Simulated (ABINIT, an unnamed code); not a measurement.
Two runs on LiBH4 (F-43m).

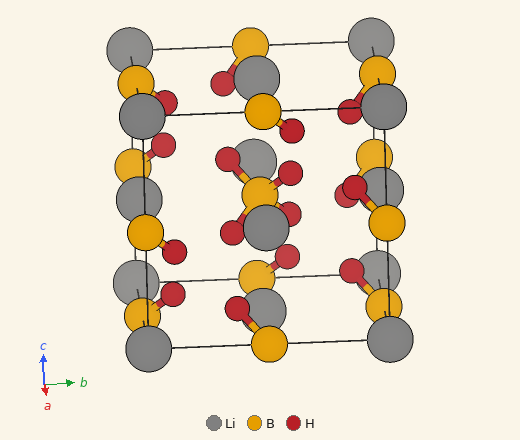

The structure (lithium grey, boron orange, hydrogen red). Some periodic images of atoms are drawn too.

```
Li B H
1.0
     0.00000    2.85532    2.85532
     2.85532    0.00000    2.85532
     2.85532    2.85532    0.00000
Li B H
1 1 4
Direct
  0.00000 0.00000 0.00000
  0.50000 0.50000 0.50000
  0.37679 0.37679 0.37679
  0.86964 0.37679 0.37679
  0.37679 0.37679 0.86964
  0.37679 0.86964 0.37679
```

The cell and positions are those that the Materials Project relaxed with its own functionals (PBE, PBE+U or r2SCAN), kept fixed.

The first (ABINIT, G0W0 on PBEsol, norm-conserving files, 4×4×4 mesh, 61 bands, screening to 141.5 eV, Godby-Needs plasmon pole) moved the gap on the mesh from 5.99 eV to 8.45 eV.

Q: What gap does the second give (unnamed code, G0W0 on PBEsol, PAW, 4×4×4 mesh, 61 bands, screening to 141.5 eV, contour deformation)?

8.47 eV, that is +0.01 eV from the first. These two treatments agree here; that need not hold for other pole counts or grids.

In the G0W0 run levels were corrected at 2 k points alone, so a gap called «on the mesh» is the least over those, and an edge elsewhere would be missed.

The 4×4×4 mesh is coarse for this cell (its supercell is 16 Å along the shortest edge). The RPA ε∞ on it, from the PBEsol start, is 2.90; such meshes misread the long-range screening, most where the gap is narrow.

Wall times in the study that this comes from, which may hold more runs than are used here (PBEsol, LiBH4, 6 atoms), on 1 thread of Arm Neoverse V2, shared host:

| program | run | k-mesh | cutoff | bands | empty bands | screening cutoff | frequencies | wall time |
| --- | --- | --- | --- | --- | --- | --- | --- | --- |
| unnamed code | G0W0 | 4×4×4 | 420 eV | – | 56 | 141.5 eV | contour deformation | 4.8 s |

Each time is that of one step. Some steps read the files of earlier runs, which need not all be listed here.

[Paths, hosts, dates, memory and timing lines, banners, echoed tables and standing remarks are left out of the program output.]

[Logs are printed without paths, hosts, clocks, repeated set-up lines and the standing remarks that a program may print on its own settings, such as how far it seeks lower states.]

[Runs of the session that timed out or met a known fault of the program may be left out.]

[Hosts, paths, dates, database ids (printed as entryN), source tags and the programs' standing remarks are cut or masked in the printed files.]

[G0W0 gaps are taken among the corrected bands and points alone; a level outside them can change the order at an edge.]

[Where the unnamed code stands beside ABINIT at settings called matched, ABINIT's density can come from a denser mesh and the files from another edition; pairs whose starting gaps differed by over 0.03 eV were left out, so agreement reads better than it is.]
